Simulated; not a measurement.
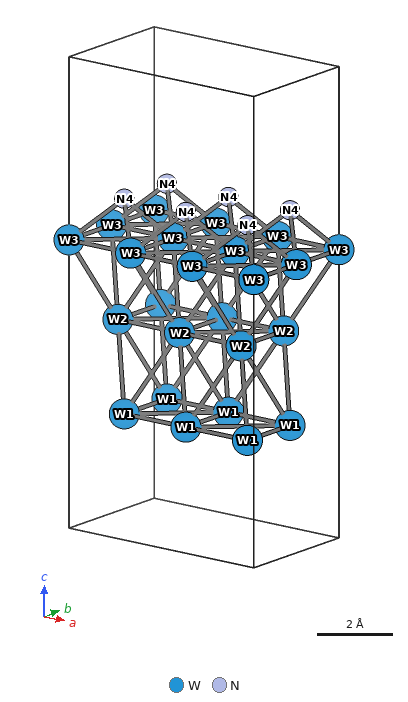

Fig. 1: The structure (ball-and-stick view of the 3 × 2 repeat of the cell, with the vacuum cut short, seen slightly off an axis; atoms are numbered from 1 in the order of the input). An atom can appear more than once, as a periodic image. Near neighbours in the periodic cell (some may lie outside the picture): W has 9 W at 2.83 to 2.84 Å; W has 12 W at 2.83 to 2.84 Å; W has 3 N at 2.04 Å and 9 W at 2.83 to 2.84 Å; N has 3 W at 2.04 Å.

## Run report: W₃N, single-point calculation (part 1 of 2)

The run: single-point calculation of W₃N (slab, 4 atoms in the cell). Method and program: DFT PBEsol, scalar-relativistic, plane waves, PAW, PAW set soft_1, spin-polarised.

The structure derives from an entry of the Crystallography Open Database. Figures and captions count atoms from 1; the log counts them from 0 in places.

## The input
```yaml
crystal:
  lattice:
    - [2.8271924055, 0.0, 0.0]
    - [-1.4135962028, 2.4484204446, 0.0]
    - [0.0, 0.0, 21.6499986594]
  atoms:
    - { symbol: W, position: [0.6666666667, 0.3333333333, 0.1847575172] }
    - { symbol: W, position: [0.3333333333, 0.6666666667, 0.2921481657] }
    - { symbol: W, position: [0.0, 0.0, 0.3995380691] }
    - { symbol: "N", position: [0.6666666667, -0.6666666667, 0.4563510056], spin: 3.0 }
basis:
  ecutwfc: 420
kpoints:
  mp_grid: { grid: [12, 12, 1] }
hamiltonian:
  xc: pbesol
  pseudopotentials: { kind: paw, paw: { folder: soft_1 } }
scf:
  occupations: { method: gaussian, width: 0.1 }
output:
  forces: true
  eigenvalues: true
  populations: true
  write_density: true
  write_potential: true
  elf: true
  volumetric_format: npy
magnetization:
  spin_polarized: true
efield:
  axis: 3
  dipole_correction: true
  ramp_width: 0.04
```

Run on 1 thread of Intel Xeon @ 2.50GHz (Skylake/Cascade Lake), 32 GiB of memory available, shared host.

Launched with:
```bash
dft run input.yaml --threads 1 --pin off --max-ram 3072MiB --backend cpu --events-out ev --progress --plain --runs-dir out
```

## Log
```
Warning: [file] the record states the generating functional pbe (its physics header spells it `PBE`), which answers neither for hamiltonian.xc's functional nor for the pbesol family's — results may be inconsistent (PPs are generated against a specific XC)
Warning: [file] the record states the generating functional pbe (its physics header spells it `PBE`), which answers neither for hamiltonian.xc's functional nor for the pbesol family's — results may be inconsistent (PPs are generated against a specific XC)
Engine: dft, x86_64-unknown-linux-gnu
Pseudopotentials: kind: paw
Pseudopotential: W, paw, valence charge 14, recommended cutoff 420 eV (normal), [file]
Pseudopotential: N, paw, valence charge 5, recommended cutoff 420 eV (normal), [file]
Functional definition: PBEsol
  exchange = pbesol_x
  correlation = pbesol_c
Crystal: 4 atoms, lattice volume = 149.865 Å³
Basis set: ecut = 420 eV, 2965 PW (Γ), exchange–correlation on 40×40×300 points (8 copies of the dense FFT grid, shifted against one another)
Bands: 30, of which v1, the nominal top of the filled ones, is band 24 counted from 1 (23 counted from 0)
Symmetry: 6 space group operations
k-points: 19 of 144 (time reversal used)
Non-local potential: W, projectors of the file, l = 0: 3, l = 1: 2, l = 2: 2, l = 3: 1
Non-local potential: N, projectors of the file, l = 0: 2, l = 1: 2, l = 2: 1
PAW form: soft (Blöchl's): semilocal exchange-correlation on the pseudo side does not see the compensation charge
PAW frozen core: W, regenerated for the run's functional, and the local potential with it (the file was generated under x = pbe(κ = 0.804, μ = 0.2195149727645171), c = pbe(β = 0.06672455060314922))
PAW frozen core: N, regenerated for the run's functional, and the local potential with it (the file was generated under x = pbe(κ = 0.804, μ = 0.2195149727645171), c = pbe(β = 0.06672455060314922))
PAW one-centre angular grid: W, 590 points (default); XC on 64 Gauss nodes
PAW one-centre angular grid: N, 110 points (default); XC on 64 Gauss nodes
Initial density: superposition of atomic densities (neutral atoms: chi_scale 0, normalization atom)
Starting moments: Σ|m| = 3 μB on 1 of 4 sites
Initial wavefunctions: pseudopotential atomic-orbital guess
Functional: x = pbesol(κ = 0.804, μ = 0.12345679012345678), c = pbesol(β = 0.046)
SCF iter   1: F=—  HF=-31148.859882 eV  |F-HF|=—  |Δ(HF+E_count)|=         —  Δρ=5.58e-2 (↑4.64e-2 ↓5.58e-2)  dr2=8.82e0  dr2_m=3.03e0  M=0.420 μB ∫|m|=0.639 μB  β_m=0.35  ethr=3.10e-3  p=0.000 e·Å  D=6.42e-7 V/Å  ΔV_dip=-0.00 eV  dr2_dipole=4.80e-2  V_vac-E_F(+/−)=7.40/7.40 eV  ⟨swp⟩=8.0  Hψ=5866  notcnv=0
Mixer restart at iter 1: flushing history
efield: sawtooth ramp at fractional position 0.8006 (placed from the atoms, in the widest stretch of the axis that holds none; the zero of the levels goes with the place), width 0.0400; the density the first Hamiltonian is built on has a dipole p = 0.000 e·Å; the dipole correction subtracts the counter field D = 6.42e-7 V/Å, which shifts the + side's vacuum level by -0.00 eV against the − side's; the planar-averaged density in the ramp window peaks in size at 9.9e-7 e/Å³
preconditioner: auto → LDOS  [metal: Δε(μ)=0.037 eV  Ē_g=6.682 eV  σ=0.100 eV  W_gap=0.21  n_scr=14 (ndim 8)  ℏωp=14.5 eV  f_vac=0.563  D(μ)=3.67/eV (n_scr^D=14)]
spin=Collinear: LDOS preconditioning applied to the charge; magnetization (m = ρ↑ − ρ↓) channel mixes plain (no charge-response kernel on spin).
SCF iter   2: F=—  HF=-31148.677301 eV  |F-HF|=—  |Δ(HF+E_count)|=   1.83e-1  Δρ=3.67e-2 (↑3.42e-2 ↓3.67e-2)  dr2=2.83e0  dr2_m=1.51e0  M=0.369 μB ∫|m|=0.538 μB  β_m=0.57  ethr=3.10e-3  p=-0.012 e·Å  D=-1.40e-2 V/Å  ΔV_dip=0.30 eV  dr2_dipole=3.56e-2  V_vac-E_F(+/−)=6.91/6.61 eV  ⟨swp⟩=2.4  Hψ=2040  notcnv=0  defer=58
density mixer auto → msr1: a metal under ldos (density of states about μ 1.87 of a free-electron gas's, 14 screened modes)
SCF iter   3: F=—  HF=-31148.587529 eV  |F-HF|=—  |Δ(HF+E_count)|=   8.98e-2  Δρ=1.05e-2 (↑1.05e-2 ↓7.30e-3)  dr2=1.21e-1  dr2_m=8.98e-2  M=0.139 μB ∫|m|=0.222 μB  β_m=0.79  ethr=3.10e-3  p=-0.051 e·Å  D=-6.17e-2 V/Å  ΔV_dip=1.34 eV  dr2_dipole=1.32e-2  V_vac-E_F(+/−)=6.64/5.30 eV  ⟨swp⟩=3.4  Hψ=2383  notcnv=0  defer=56
SCF iter   4: F=—  HF=-31148.527999 eV  |F-HF|=—  |Δ(HF+E_count)|=   5.95e-2  Δρ=2.84e-3 (↑2.01e-3 ↓2.84e-3)  dr2=4.52e-2  dr2_m=1.97e-3  M=0.052 μB ∫|m|=0.069 μB  β_m=0.71  ethr=2.58e-4  p=-0.062 e·Å  D=-7.49e-2 V/Å  ΔV_dip=1.62 eV  dr2_dipole=4.26e-3  V_vac-E_F(+/−)=6.95/5.32 eV  ⟨swp⟩=3.1  Hψ=2574  notcnv=0  defer=52
SCF iter   5: F=—  HF=-31148.521310 eV  |F-HF|=—  |Δ(HF+E_count)|=   6.69e-3  Δρ=1.05e-3 (↑6.00e-4 ↓1.05e-3)  dr2=6.04e-3  dr2_m=6.62e-4  M=0.038 μB ∫|m|=0.046 μB  β_m=0.86  ethr=9.62e-5  p=-0.063 e·Å  D=-7.60e-2 V/Å  ΔV_dip=1.64 eV  dr2_dipole=1.05e-3  V_vac-E_F(+/−)=6.95/5.30 eV  ⟨swp⟩=2.3  Hψ=1706  notcnv=0  defer=51
SCF iter   6: F=—  HF=-31148.521692 eV  |F-HF|=—  |Δ(HF+E_count)|=   3.82e-4  Δρ=4.57e-4 (↑2.85e-4 ↓4.57e-4)  dr2=1.43e-3  dr2_m=1.04e-4  M=0.024 μB ∫|m|=0.026 μB  β_m=0.77  ethr=1.28e-5  p=-0.063 e·Å  D=-7.60e-2 V/Å  ΔV_dip=1.65 eV  dr2_dipole=2.15e-4  V_vac-E_F(+/−)=6.96/5.31 eV  ⟨swp⟩=2.2  Hψ=1627  notcnv=0  defer=51
SCF iter   7: F=—  HF=-31148.521563 eV  |F-HF|=—  |Δ(HF+E_count)|=   1.30e-4  Δρ=9.77e-5 (↑9.29e-5 ↓9.77e-5)  dr2=1.05e-4  dr2_m=7.32e-6  M=0.015 μB ∫|m|=0.015 μB  β_m=0.75  ethr=3.04e-6  p=-0.062 e·Å  D=-7.53e-2 V/Å  ΔV_dip=1.63 eV  dr2_dipole=3.37e-5  V_vac-E_F(+/−)=6.96/5.33 eV  ⟨swp⟩=2.7  Hψ=2008  notcnv=0  defer=51
SCF iter   8: F=—  HF=-31148.521582 eV  |F-HF|=—  |Δ(HF+E_count)|=   1.90e-5  Δρ=4.59e-5 (↑4.59e-5 ↓4.07e-5)  dr2=6.56e-6  dr2_m=2.05e-6  M=0.010 μB ∫|m|=0.010 μB  β_m=0.85  ethr=2.22e-7  p=-0.062 e·Å  D=-7.50e-2 V/Å  ΔV_dip=1.62 eV  dr2_dipole=3.13e-6  V_vac-E_F(+/−)=6.96/5.34 eV  ⟨swp⟩=2.5  Hψ=1824  notcnv=0  defer=51
SCF iter   9: F=—  HF=-31148.521587 eV  |F-HF|=—  |Δ(HF+E_count)|=   5.75e-6  Δρ=2.29e-5 (↑2.29e-5 ↓2.04e-5)  dr2=1.15e-6  dr2_m=5.42e-7  M=0.005 μB ∫|m|=0.005 μB  β_m=0.89  ethr=1.40e-8  p=-0.062 e·Å  D=-7.47e-2 V/Å  ΔV_dip=1.62 eV  dr2_dipole=2.64e-9  V_vac-E_F(+/−)=6.96/5.34 eV  ⟨swp⟩=2.7  Hψ=2099  notcnv=0  defer=51
SCF iter  10: F=—  HF=-31148.521589 eV  |F-HF|=—  |Δ(HF+E_count)|=   1.96e-6  Δρ=1.21e-5 (↑1.15e-5 ↓1.21e-5)  dr2=2.78e-7  dr2_m=1.64e-7  M=0.003 μB ∫|m|=0.003 μB  β_m=0.94  ethr=2.44e-9  p=-0.062 e·Å  D=-7.46e-2 V/Å  ΔV_dip=1.62 eV  dr2_dipole=2.82e-9  V_vac-E_F(+/−)=6.96/5.35 eV  ⟨swp⟩=2.6  Hψ=2005  notcnv=0  defer=51
SCF iter  11: F=—  HF=-31148.521590 eV  |F-HF|=—  |Δ(HF+E_count)|=   6.78e-7  Δρ=5.49e-6 (↑5.49e-6 ↓5.39e-6)  dr2=8.69e-8  dr2_m=2.36e-8  M=0.001 μB ∫|m|=0.001 μB  β_m=0.87  ethr=5.93e-10  p=-0.062 e·Å  D=-7.45e-2 V/Å  ΔV_dip=1.61 eV  dr2_dipole=4.02e-10  V_vac-E_F(+/−)=6.96/5.35 eV  ⟨swp⟩=3.1  Hψ=2343  notcnv=0  defer=51
SCF iter  12: F=—  HF=-31148.521590 eV  |F-HF|=—  |Δ(HF+E_count)|=   1.24e-7  Δρ=2.04e-6 (↑1.89e-6 ↓2.04e-6)  dr2=6.52e-9  dr2_m=4.19e-9  M=0.001 μB ∫|m|=0.001 μB  β_m=0.94  ethr=1.85e-10  p=-0.062 e·Å  D=-7.45e-2 V/Å  ΔV_dip=1.61 eV  dr2_dipole=1.17e-9  V_vac-E_F(+/−)=6.96/5.35 eV  ⟨swp⟩=3.3  Hψ=2451  notcnv=0  defer=51
SCF iter  13: F=—  HF=-31148.521590 eV  |F-HF|=—  |Δ(HF+E_count)|=   5.36e-8  Δρ=7.74e-7 (↑6.49e-7 ↓7.74e-7)  dr2=2.57e-9  dr2_m=4.79e-10  M=0.000 μB ∫|m|=0.000 μB  β_m=0.97  ethr=1.39e-11  p=-0.062 e·Å  D=-7.45e-2 V/Å  ΔV_dip=1.61 eV  dr2_dipole=4.04e-11  V_vac-E_F(+/−)=6.96/5.35 eV  ⟨swp⟩=3.2  Hψ=2235  notcnv=0  defer=51
SCF iter  14: F=—  HF=-31148.521590 eV  |F-HF|=—  |Δ(HF+E_count)|=   7.98e-9  Δρ=2.18e-7 (↑2.07e-7 ↓2.18e-7)  dr2=3.08e-10  dr2_m=2.98e-11  M=0.000 μB ∫|m|=0.000 μB  β_m=0.98  ethr=5.47e-12  p=-0.062 e·Å  D=-7.45e-2 V/Å  ΔV_dip=1.61 eV  dr2_dipole=4.01e-11  V_vac-E_F(+/−)=6.96/5.35 eV  ⟨swp⟩=2.9  Hψ=2160  notcnv=0  defer=51
SCF iter  15: F=-31148.521590 eV  HF=-31148.521590 eV  |F-HF|=1.96e-10  |Δ(HF+E_count)|=  5.49e-10  Δρ=9.20e-8 (↑6.47e-8 ↓9.20e-8)  dr2=3.82e-11  dr2_m=2.45e-12  M=0.000 μB ∫|m|=0.000 μB  ethr=1.00e-12  p=-0.062 e·Å  D=-7.45e-2 V/Å  ΔV_dip=1.61 eV  dr2_dipole=3.04e-12  V_vac-E_F(+/−)=6.96/5.35 eV  ⟨swp⟩=13.0  Hψ=8148  notcnv=0
SCF 1 converged in 15 iterations: F = -31148.521590 eV  dr2 = 3.82e-11
  greatest PAW one-centre occupation: 0.999 electrons in one spin orbital (limit 2), on the W atom at site 2 (counted from 0), in its partial waves of l = 0
```

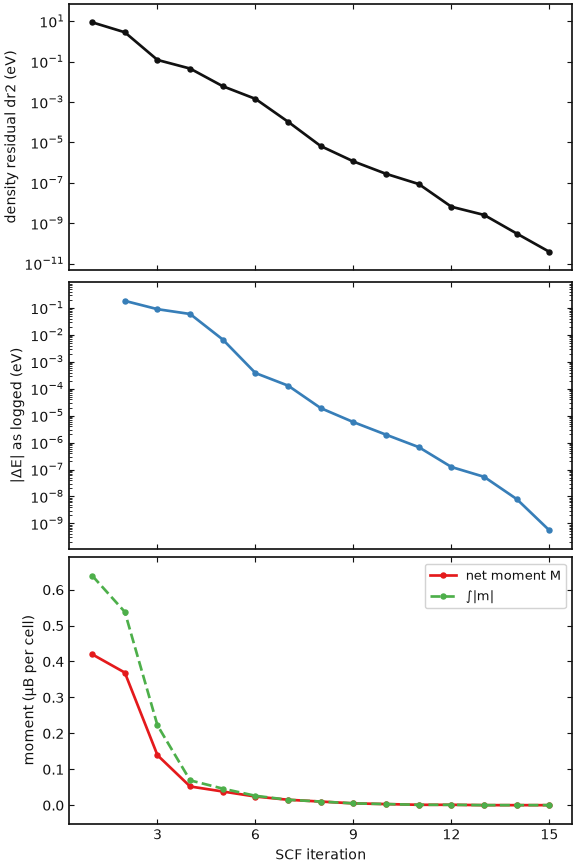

Fig. 2: Convergence of the self-consistent field: density residual dr2, size of the energy change and magnetic moment against the SCF iteration. The residual falls at every step. The net moment goes from 0.4 to 0.0 μB per cell, and ∫|m| falls to zero.

The PBEsol single point behind this (4 atoms in its input) needed 44 s of wall time on one thread of Intel Xeon Platinum 8259CL (Skylake/Cascade Lake). The machine was shared, so the time is rough. The program was a development build.
